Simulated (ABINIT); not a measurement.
# One-shot and iterated GW across 6 crystals

Aim: the change of gap from eigenvalue and quasiparticle self-consistency over a set of crystals.

Gaps and energies not marked as measured are computed: ABINIT 10.8.3, plane waves, norm-conserving files.

## (1) Method

Loops that did not settle are left out of this table. Each loop was run until the gap settled to 0.01 to 0.02 eV. evGW0 updates the levels in G alone, evGW those in G and W, QSGW levels and orbitals. Where a scheme ran at other bands or cutoff, its change from its own G0W0 step is added to the G0W0 column.

One of the inputs, for GaP (F-43m):

```
acell 3*1.0 Angstrom
rprim 
  0.000000000000 2.725250000000 2.725250000000
  2.725250000000 0.000000000000 2.725250000000
  2.725250000000 2.725250000000 0.000000000000
ntypat 2
znucl 31 15
natom 2
typat 1 2
xred 
  0.000000000000 0.000000000000 0.000000000000
  0.250000000000 0.250000000000 0.250000000000
pp_dirpath "pseudos"
pseudos "Ga.upf, P.upf"
ecut 45
ngkpt 4 4 4
nshiftk 1
shiftk 0 0 0
kptopt 1
chksymbreak 0
istwfk *1
occopt 1
irdwfk 1
optdriver 4
nband 78
gwcalctyp 0
ecutsigx 45
symsigma 1
nkptgw 2
kptgw 
  0.0000000000 0.0000000000 0.0000000000
  0.5000000000 0.5000000000 0.0000000000
bdgw 
  11 17
  12 15
ecuteps 5
irdscr 1
ppmodel 1
indata_prefix "in"
outdata_prefix "out"
tmpdata_prefix "tmp"
```

## (2) The crystals

```
            crystal  space group  atoms  Å³/atom  start   mesh  bands  screening cutoff (eV)
        GaP (F-43m)        F-43m      2     20.2    PBE  4×4×4     78                  136.1
    CaF2 (Fluorite)        Fm-3m      3     13.6    LDA  4×4×4     28                   87.1
  WS2 (Tungstenite)     P6_3/mmc      6     17.7    PBE  6×6×1    224                  130.6
AgBr (Bromargyrite)        Fm-3m      2     24.1    PBE  4×4×4     91                  136.1
       AlAs (F-43m)        F-43m      2     22.7    PBE  4×4×4     86                  136.1
       PtS2 (P-3m1)        P-3m1      3     20.3    LDA  3×3×2     61                  108.8
```

## (3) Gaps on the mesh

In eV.

```
            crystal  start   G0W0  evGW0   evGW   QSGW
        GaP (F-43m)   1.65   2.17   2.26   2.38   2.35
    CaF2 (Fluorite)   6.95  11.03  11.62  12.72  12.55
  WS2 (Tungstenite)   0.98   1.30   1.33   1.39   1.18
AgBr (Bromargyrite)   0.68   1.59   1.76   2.10   2.23
       AlAs (F-43m)   1.44   1.86   1.95   2.09   2.13
       PtS2 (P-3m1)   1.45   2.52   2.62   2.75   2.54
```

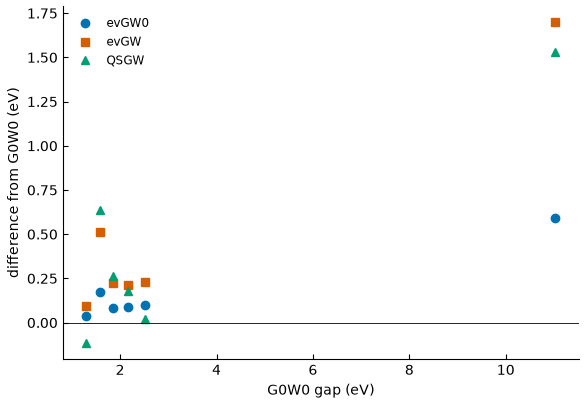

Each treatment against G0W0.

## (4) Differences

```
treatment  crystals  mean change from G0W0 (eV)  least   most  mean change (% of the gap)
    evGW0         6                       +0.18  +0.04  +0.59                          +5
     evGW         6                       +0.49  +0.10  +1.70                         +14
     QSGW         6                       +0.42  −0.12  +1.53                         +11
```

## (5) Results

```
crystals           : 6
nearest to G0W0    : evGW0, +0.18 eV on average
farthest from G0W0 : evGW, +0.49 eV on average
```

In words: Against G0W0 the mean changes are +0.18 eV (evGW0), +0.49 eV (evGW) and +0.42 eV (QSGW). Updating W usually weakens the screening, since the gap it sees is wider. Relative to its gap, AgBr (Bromargyrite) responds most to QSGW: +0.64 eV on 1.59 eV. For evGW0 the change grows with the gap (correlation 0.97). For evGW the change grows with the gap (correlation 0.97). Vertex terms are left out. For AgBr, AlAs, GaP, PtS2 and WS2: the many-body steps are scalar-relativistic: spin-orbit coupling is not in them. In the updated screening the q = 0 part is built from Kohn-Sham bands under a rigid shift, the other q from the quasiparticle levels. For AgBr: a d shell, filled or nearly so, lies near the gap. One-shot GW converges very slowly in bands there, not always from below, and on a semilocal start the gap tends to come out low; starts rich in exact exchange can overshoot instead. For PtS2: with d states at the gap, one-shot GW leans hard on its start.

Wall times in the study that this comes from, which may hold more runs than are used here (ABINIT), on shared hosts:

| run | level | formula | atoms | k-mesh | cutoff | bands | screening cutoff | frequencies | hardware | runs | wall time |
| --- | --- | --- | --- | --- | --- | --- | --- | --- | --- | --- | --- |
| SCF | LDA | PtS2 | 3 | 6×6×4 | 34 Ha | – | – | – | 4 MPI ranks of Arm Neoverse V1 | 1 | 23 s |
| bands | LDA | PtS2 | 3 | – | 34 Ha | – | – | – | 4 MPI ranks of Arm Neoverse V1 | 1 | 34 s |
| states at fixed density | LDA | PtS2 | 3 | 3×3×2 | 34 Ha | 97 | – | – | 4 MPI ranks of Arm Neoverse V1 | 1 | 29 s |
| screening | LDA | PtS2 | 3 | 3×3×2 | 34 Ha | 89 | 4.8 Ha | plasmon pole | 4 MPI ranks of Arm Neoverse V1 | 1 | 14 s |
| G0W0 self-energy | LDA | PtS2 | 3 | 3×3×2 | 34 Ha | 89 | 4.8 Ha | plasmon pole | 4 MPI ranks of Arm Neoverse V1 | 1 | 5.8 s |
| evGW0 self-energy, one cycle | LDA | PtS2 | 3 | 3×3×2 | 34 Ha | 89 | 4.8 Ha | plasmon pole | 4 MPI ranks of Arm Neoverse V1 | 4 | 42 to 43 s each |
| screening, one cycle | LDA | PtS2 | 3 | 3×3×2 | 34 Ha | 89 | 4.8 Ha | plasmon pole | 4 MPI ranks of Arm Neoverse V1 | 4 | 7.2 to 9.7 s each |
| evGW self-energy, one cycle | LDA | PtS2 | 3 | 3×3×2 | 34 Ha | 89 | 4.8 Ha | plasmon pole | 4 MPI ranks of Arm Neoverse V1 | 2 | 43 s each |
| SCF | LDA | PtS2 | 3 | 6×6×4 | 34 Ha | – | – | – | 8 MPI ranks of Arm Neoverse V1 | 1 | 13 s |
| bands | LDA | PtS2 | 3 | – | 34 Ha | – | – | – | 8 MPI ranks of Arm Neoverse V1 | 1 | 19 s |
| states at fixed density | LDA | PtS2 | 3 | 3×3×2 | 34 Ha | 67 | – | – | 8 MPI ranks of Arm Neoverse V1 | 1 | 9.1 s |
| screening | LDA | PtS2 | 3 | 3×3×2 | 34 Ha | 61 | 4 Ha | plasmon pole | 8 MPI ranks of Arm Neoverse V1 | 1 | 6 s |
| G0W0 self-energy | LDA | PtS2 | 3 | 3×3×2 | 34 Ha | 61 | 4 Ha | plasmon pole | 8 MPI ranks of Arm Neoverse V1 | 1 | 3.5 s |
| QSGW self-energy, one cycle | LDA | PtS2 | 3 | 3×3×2 | 34 Ha | 61 | 4 Ha | plasmon pole | 8 MPI ranks of Arm Neoverse V1 | 7 | 14 s each |
| screening, one cycle | LDA | PtS2 | 3 | 3×3×2 | 34 Ha | 61 | 4 Ha | plasmon pole | 8 MPI ranks of Arm Neoverse V1 | 12 | 4 to 4.7 s each |
| SCF | PBE | AlAs; WS2; GaP | 2 to 6 | 6×6×2 to 6×6×6 | 31 Ha to 45 Ha | – | – | – | 8 MPI ranks of Arm Neoverse V1 | 3 | 8.9 to 26 s each |
| bands | PBE | AlAs; GaP | 2 | – | 44 Ha to 45 Ha | – | – | – | 8 MPI ranks of Arm Neoverse V1 | 2 | 12 to 13 s each |
| states at fixed density | PBE | AlAs; WS2; GaP | 2 to 6 | 6×6×1 to 4×4×4 | 31 Ha to 45 Ha | 232 to 357 | – | – | 8 MPI ranks of Arm Neoverse V1 | 3 | 56 s to 2.4 min each |
| screening | PBE | AlAs; WS2; GaP | 2 to 6 | 6×6×1 to 4×4×4 | 31 Ha to 45 Ha | 224 to 349 | 4.8 Ha to 13.2 Ha | plasmon pole | 8 MPI ranks of Arm Neoverse V1 | 3 | 1.8 to 4.3 min each |
| G0W0 self-energy | PBE | AlAs; WS2; GaP | 2 to 6 | 6×6×1 to 4×4×4 | 31 Ha to 45 Ha | 224 to 349 | 4.8 Ha to 13.2 Ha | plasmon pole | 8 MPI ranks of Arm Neoverse V1 | 3 | 30 s to 3.1 min each |
| evGW0 self-energy, one cycle | PBE | AlAs; WS2; GaP | 2 to 6 | 6×6×1 to 4×4×4 | 31 Ha to 45 Ha | 224 to 349 | 4.8 Ha to 13.2 Ha | plasmon pole | 8 MPI ranks of Arm Neoverse V1 | 10 | 7.2 to 19 min each |
| screening, one cycle | PBE | AlAs; WS2; GaP | 2 to 6 | 6×6×1 to 4×4×4 | 31 Ha to 45 Ha | 224 to 349 | 4.8 Ha to 13.2 Ha | plasmon pole | 8 MPI ranks of Arm Neoverse V1 | 12 | 18 s to 3.8 min each |
| evGW self-energy, one cycle | PBE | AlAs; WS2; GaP | 2 to 6 | 6×6×1 to 4×4×4 | 31 Ha to 45 Ha | 224 to 349 | 4.8 Ha to 13.2 Ha | plasmon pole | 8 MPI ranks of Arm Neoverse V1 | 6 | 7.3 to 20 min each |
| SCF | PBE | AlAs; AgBr; GaP | 2 | 6×6×6 | 37 Ha to 45 Ha | – | – | – | 4 MPI ranks of Arm Neoverse V1 | 3 | 12 to 17 s each |
| bands | PBE | AlAs; AgBr; GaP | 2 | – | 37 Ha to 45 Ha | – | – | – | 4 MPI ranks of Arm Neoverse V1 | 3 | 18 to 22 s each |
| states at fixed density | PBE | AlAs; AgBr; GaP | 2 | 4×4×4 | 37 Ha to 45 Ha | 99 to 169 | – | – | 4 MPI ranks of Arm Neoverse V1 | 3 | 68 s to 1.7 min each |
| screening | PBE | AlAs; AgBr; GaP | 2 | 4×4×4 | 37 Ha to 45 Ha | 91 to 161 | 5 Ha to 7.2 Ha | plasmon pole | 4 MPI ranks of Arm Neoverse V1 | 3 | 25 to 61 s each |
| G0W0 self-energy | PBE | AlAs; AgBr; GaP | 2 | 4×4×4 | 37 Ha to 45 Ha | 91 to 161 | 5 Ha to 7.2 Ha | plasmon pole | 4 MPI ranks of Arm Neoverse V1 | 3 | 7.3 to 19 s each |
| evGW0 self-energy, one cycle | PBE | AlAs; GaP | 2 | 4×4×4 | 44 Ha to 45 Ha | 131 to 161 | 6 Ha to 7.2 Ha | plasmon pole | 4 MPI ranks of Arm Neoverse V1 | 7 | 73 s to 2.6 min each |
| screening, one cycle | PBE | AlAs; AgBr; GaP | 2 | 4×4×4 | 37 Ha to 45 Ha | 91 to 161 | 5 Ha to 7.2 Ha | plasmon pole | 4 MPI ranks of Arm Neoverse V1 | 16 | 5.9 to 55 s each |
| evGW self-energy, one cycle | PBE | AlAs; GaP | 2 | 4×4×4 | 44 Ha to 45 Ha | 131 to 161 | 6 Ha to 7.2 Ha | plasmon pole | 4 MPI ranks of Arm Neoverse V1 | 4 | 73 s to 2.6 min each |
| SCF | PBE | AlAs | 2 | 6×6×6 | 44 Ha | – | – | – | 4 MPI ranks of Arm Neoverse V2 | 1 | 11 s |
| bands | PBE | AlAs | 2 | – | 44 Ha | – | – | – | 4 MPI ranks of Arm Neoverse V2 | 1 | 16 s |
| states at fixed density | PBE | AlAs | 2 | 4×4×4 | 44 Ha | 94 | – | – | 4 MPI ranks of Arm Neoverse V2 | 1 | 18 s |
| screening | PBE | AlAs | 2 | 4×4×4 | 44 Ha | 86 | 5 Ha | plasmon pole | 4 MPI ranks of Arm Neoverse V2 | 1 | 19 s |
| G0W0 self-energy | PBE | AlAs | 2 | 4×4×4 | 44 Ha | 86 | 5 Ha | plasmon pole | 4 MPI ranks of Arm Neoverse V2 | 1 | 5.8 s |
| QSGW self-energy, one cycle | PBE | AlAs | 2 | 4×4×4 | 44 Ha | 86 | 5 Ha | plasmon pole | 4 MPI ranks of Arm Neoverse V2 | 5 | 81 to 82 s each |
| screening, one cycle | PBE | AlAs | 2 | 4×4×4 | 44 Ha | 86 | 5 Ha | plasmon pole | 4 MPI ranks of Arm Neoverse V2 | 8 | 5.2 to 16 s each |
| QSGW self-energy, one cycle | PBE | AgBr | 2 | 4×4×4 | 37 Ha | 91 | 5 Ha | plasmon pole | 4 MPI ranks of Arm Neoverse V1 | 5 | 2.9 to 3.1 min each |
| SCF | PBE | AgBr; WS2 | 2 to 6 | 6×6×2 to 6×6×6 | 31 Ha to 37 Ha | – | – | – | 8 MPI ranks of Arm Neoverse V2 | 3 | 6.1 to 21 s each |
| bands | PBE | AgBr | 2 | – | 37 Ha | – | – | – | 8 MPI ranks of Arm Neoverse V2 | 2 | 8.9 s each |
| states at fixed density | PBE | AgBr; WS2 | 2 to 6 | 3×3×1 to 4×4×4 | 31 Ha to 37 Ha | 99 to 157 | – | – | 8 MPI ranks of Arm Neoverse V2 | 3 | 30 to 61 s each |
| screening | PBE | AgBr; WS2 | 2 to 6 | 3×3×1 to 4×4×4 | 31 Ha to 37 Ha | 91 to 149 | 4 Ha to 6 Ha | plasmon pole | 8 MPI ranks of Arm Neoverse V2 | 3 | 11 to 20 s each |
| G0W0 self-energy | PBE | AgBr; WS2 | 2 to 6 | 3×3×1 to 4×4×4 | 31 Ha to 37 Ha | 91 to 149 | 4 Ha to 6 Ha | plasmon pole | 8 MPI ranks of Arm Neoverse V2 | 3 | 4.2 to 7.8 s each |
| evGW0 self-energy, one cycle | PBE | AgBr | 2 | 4×4×4 | 37 Ha | 139 | 6 Ha | plasmon pole | 8 MPI ranks of Arm Neoverse V2 | 3 | 2.1 min each |
| screening, one cycle | PBE | AgBr; WS2 | 2 to 6 | 3×3×1 to 4×4×4 | 31 Ha to 37 Ha | 91 to 149 | 4 Ha to 6 Ha | plasmon pole | 8 MPI ranks of Arm Neoverse V2 | 24 | 3.6 to 17 s each |
| evGW self-energy, one cycle | PBE | AgBr | 2 | 4×4×4 | 37 Ha | 139 | 6 Ha | plasmon pole | 8 MPI ranks of Arm Neoverse V2 | 3 | 2.1 min each |
| QSGW self-energy, one cycle | PBE | AgBr; WS2 | 2 to 6 | 3×3×1 to 4×4×4 | 31 Ha to 37 Ha | 91 to 149 | 4 Ha to 5 Ha | plasmon pole | 8 MPI ranks of Arm Neoverse V2 | 10 | 18 to 72 s each |
| SCF | LDA | CaF2 | 3 | 6×6×6 | 36 Ha | – | – | – | 4 MPI ranks of Arm Neoverse V2 | 2 | 7.3 to 8 s each |
| bands | LDA | CaF2 | 3 | – | 36 Ha | – | – | – | 4 MPI ranks of Arm Neoverse V2 | 2 | 11 s each |
| states at fixed density | LDA | CaF2 | 3 | 4×4×4 | 36 Ha | 32 to 42 | – | – | 4 MPI ranks of Arm Neoverse V2 | 2 | 4.1 to 5.1 s each |
| screening | LDA | CaF2 | 3 | 4×4×4 | 36 Ha | 28 to 38 | 3.2 Ha to 3.9 Ha | plasmon pole | 4 MPI ranks of Arm Neoverse V2 | 2 | 3.4 to 4.9 s each |
| G0W0 self-energy | LDA | CaF2 | 3 | 4×4×4 | 36 Ha | 28 to 38 | 3.2 Ha to 3.9 Ha | plasmon pole | 4 MPI ranks of Arm Neoverse V2 | 2 | 2.4 to 2.9 s each |
| evGW0 self-energy, one cycle | LDA | CaF2 | 3 | 4×4×4 | 36 Ha | 38 | 3.9 Ha | plasmon pole | 4 MPI ranks of Arm Neoverse V2 | 3 | 17 to 18 s each |
| screening, one cycle | LDA | CaF2 | 3 | 4×4×4 | 36 Ha | 28 to 38 | 3.2 Ha to 3.9 Ha | plasmon pole | 4 MPI ranks of Arm Neoverse V2 | 14 | 2.3 to 4.3 s each |
| evGW self-energy, one cycle | LDA | CaF2 | 3 | 4×4×4 | 36 Ha | 38 | 3.9 Ha | plasmon pole | 4 MPI ranks of Arm Neoverse V2 | 4 | 17 to 18 s each |
| QSGW self-energy, one cycle | LDA | CaF2 | 3 | 4×4×4 | 36 Ha | 28 | 3.2 Ha | plasmon pole | 4 MPI ranks of Arm Neoverse V2 | 4 | 24 s each |
| SCF | PBE | GaP | 2 | 6×6×6 | 45 Ha | – | – | – | 4 MPI ranks of Intel Xeon Platinum 8559C (Emerald Rapids) | 1 | 13 s |
| bands | PBE | GaP | 2 | – | 45 Ha | – | – | – | 4 MPI ranks of Intel Xeon Platinum 8559C (Emerald Rapids) | 1 | 17 s |
| states at fixed density | PBE | GaP | 2 | 4×4×4 | 45 Ha | 84 | – | – | 4 MPI ranks of Intel Xeon Platinum 8559C (Emerald Rapids) | 1 | 18 s |
| screening | PBE | GaP | 2 | 4×4×4 | 45 Ha | 78 | 5 Ha | plasmon pole | 4 MPI ranks of Intel Xeon Platinum 8559C (Emerald Rapids) | 1 | 17 s |
| G0W0 self-energy | PBE | GaP | 2 | 4×4×4 | 45 Ha | 78 | 5 Ha | plasmon pole | 4 MPI ranks of Intel Xeon Platinum 8559C (Emerald Rapids) | 1 | 5.2 s |
| QSGW self-energy, one cycle | PBE | GaP | 2 | 4×4×4 | 45 Ha | 78 | 5 Ha | plasmon pole | 4 MPI ranks of Intel Xeon Platinum 8559C (Emerald Rapids) | 5 | 88 to 95 s each |
| screening, one cycle | PBE | GaP | 2 | 4×4×4 | 45 Ha | 78 | 5 Ha | plasmon pole | 4 MPI ranks of Intel Xeon Platinum 8559C (Emerald Rapids) | 8 | 4.3 to 15 s each |

Each time is that of one step. Some steps read the files of earlier runs, which need not all be listed here.

[Logs are printed without paths, hosts, clocks, repeated set-up lines and the standing remarks that a program may print on its own settings, such as how far it seeks lower states.]

[Left out beforehand: crystals with runaway screening, known faults of the files or negative or very small gaps, and measured values struck by readers.]

[Hosts, paths, dates, database ids (printed as entryN), source tags and the programs' standing remarks are cut or masked in the printed files.]
